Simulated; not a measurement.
# How phonons limit the conductivity of Ir

Iridium (Ir) in the cubic space group Fm3̄m, with a = 3.871 Å. Computed with PBE: phonons by linear response on 8 × 8 × 8 wavevectors and couplings interpolated to a 44 × 44 × 44 mesh, at the computed lattice constants.

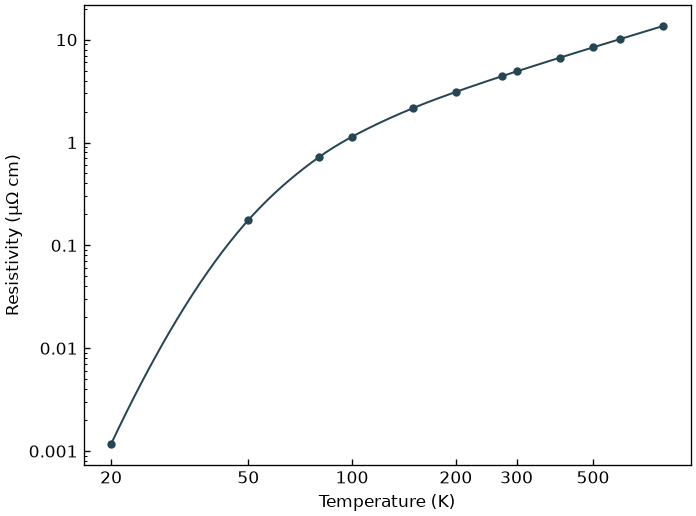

At 300 K scattering by phonons gives 4.91 μΩ cm. Above room temperature the resistivity rises as T to the power 1.04, in proportion to T, as the number of phonons does. Between 20 and 50 K the resistivity rises as T to the power 5.5: fewer phonons are excited, and those that are scatter electrons through small angles. Between the two finest meshes of electron states the value at 300 K still changes by 3 %. Impurities, defects and surfaces, which add to the resistivity of a real sample, are left out.

Spin–orbit coupling is left out; with Ir in the crystal it can change these values noticeably.

Measured cost: 7.3 min on 1 × NVIDIA GB200 (shared by up to 2 runs) with 16 threads of Arm Neoverse V2, shared host (DFPT phonons and electron-phonon coupling, PBE, Ir, 1 atom, k-mesh 24×24×24, cutoff 420 eV, q-mesh 8×8×8, dense mesh 44×44×44).
